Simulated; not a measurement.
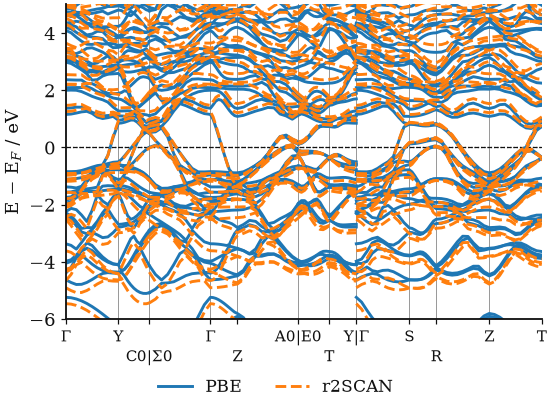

Band structures of Zr₃TiGe₈, space group C222 (No. 21), 12 atoms in the cell, by two methods on the same cell. Each is counted from its own Fermi level.

### How do the methods compare?

Both give a metal. The 10 bands that come within 1 eV of the Fermi level differ by 0.08 eV on average and by 0.24 eV at most (at Γ).

Settings. PBE: DFT PBE, scalar-relativistic, plane waves, PAW, no spin polarisation, 8×8×4 k mesh, 420 eV cutoff. r2SCAN: DFT r2SCAN, scalar-relativistic, plane waves, PAW, no spin polarisation, 8×8×4 k mesh, 500 eV cutoff.

The structure is an invented one, so it need not be a known or stable phase.

Time and hardware: of two timed runs behind this, the shorter took 3.9 min of wall time and the longer 6.5 min, on 4 threads of Intel Xeon at 2.5 GHz (Skylake/Cascade Lake). Shared hosts; development build.
